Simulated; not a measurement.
# O_i in Na₂MoO₄ by PBEsol and r²SCAN

An O interstitial, placed in a void with 6 neighbours (O_i) in Na₂MoO₄ (Fd3̄m), in a supercell of 56 atoms, run with PBEsol and with r²SCAN, both on PBEsol geometries, the first with 2 × 2 × 2 k-points, the second with 1 × 1 × 1 k-points. Chemical potentials are those of the pure elements in each functional. For O this is the O-rich limit, where the defect costs the least; other conditions shift all charge states alike. Each panel has its own valence edge at zero. The table lists the levels that lie inside the gap in both.

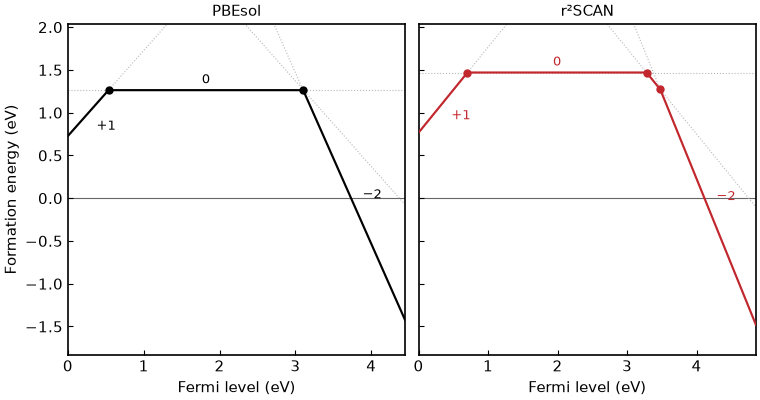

| level above the valence edge (eV) | PBEsol | r²SCAN |
| --- | --- | --- |
| ε(+1/0) | 0.54 | 0.70 |
| ε(0/−1) | 3.11 | 3.28 |
| ε(0/−2) | 3.10 | 3.38 |
| ε(−1/−2) | 3.10 | 3.48 |
| gap | 4.45 | 4.85 |

The gap opens from 4.45 eV in PBEsol to 4.85 eV in r²SCAN. Through the gap the lowest state goes +1 → 0 → −2 in PBEsol and +1 → 0 → −1 → −2 in r²SCAN. Of the levels inside both gaps, counted from each one's valence edge, ε(−1/−2) moves the most, up by 0.38 eV. Under these conditions the neutral defect costs 1.26 eV in PBEsol and 1.47 eV in r²SCAN. The k-points differ too, so differences of a tenth of an eV needn't come from the functional. Charge states from +1 to −2 were run. Only this site was run; in some charge states another one may be lower. Where a line runs below zero the crystal would take up the defect until the Fermi level has moved. Dotted lines continue the other charge states.

Values given without a source come from calculations.

Wall times in the study that this comes from, which may hold more runs than are used here, all on 4 threads of Arm Neoverse N1, shared host:

| run | level | formula | atoms | charge | k-mesh | cutoff | runs | wall time |
| --- | --- | --- | --- | --- | --- | --- | --- | --- |
| relaxation of atoms | PBEsol | Na16Mo8O33 | 57 | -2 to 0 | 1×1×1 | 420 eV | 2 | 4.1 to 4.9 min each |
| relaxation of atoms | PBEsol, spin-polarised | Na16Mo8O33 | 57 | -2 to +1 | 1×1×1 | 420 eV | 4 | 8.6 to 19 min each |
| relaxation of atoms | PBEsol | Na2MoO4 | 56 | 0 | 1×1×1 | 420 eV | 1 | 20 s |
| SCF and bands | PBEsol | Na2MoO4 | 14 | 0 | 5×5×5 | 420 eV | 2 | 14 s each |
| SCF, from a saved state | PBEsol | Na16Mo8O33 | 57 | -2 to 0 | 2×2×2 | 420 eV | 6 | 80 s to 3.2 min each |
| SCF and fields at the nuclei, from a saved state | PBEsol, spin-polarised | Na16Mo8O33 | 57 | -2 to +1 | 2×2×2 | 420 eV | 4 | 3.2 to 4.3 min each |
| SCF | PBEsol | Na2MoO4 | 56 | 0 | 2×2×2 | 420 eV | 1 | 15 s |
| place-levels (post-processing) | PBEsol | Na16Mo8O33 | 57 | 0 | – | – | 1 | 1 s |
| SCF | r2SCAN | Na16Mo8O33 | 57 | -2 to 0 | 1×1×1 | 500 eV | 2 | 51 to 55 s each |
| SCF and fields at the nuclei | r2SCAN, spin-polarised | Na16Mo8O33 | 57 | -2 to +1 | 1×1×1 | 500 eV | 4 | 2.9 to 4.6 min each |
| SCF | r2SCAN | Na2MoO4 | 56 | 0 | 1×1×1 | 500 eV | 1 | 29 s |
| SCF and bands | r2SCAN | Na2MoO4 | 14 | 0 | 5×5×5 | 500 eV | 1 | 24 s |
| place-levels (post-processing) | r2SCAN | Na16Mo8O33 | 57 | 0 | – | – | 1 | 0.61 s |

Each time is that of one step. Some steps read the files of earlier runs, which need not all be listed here.
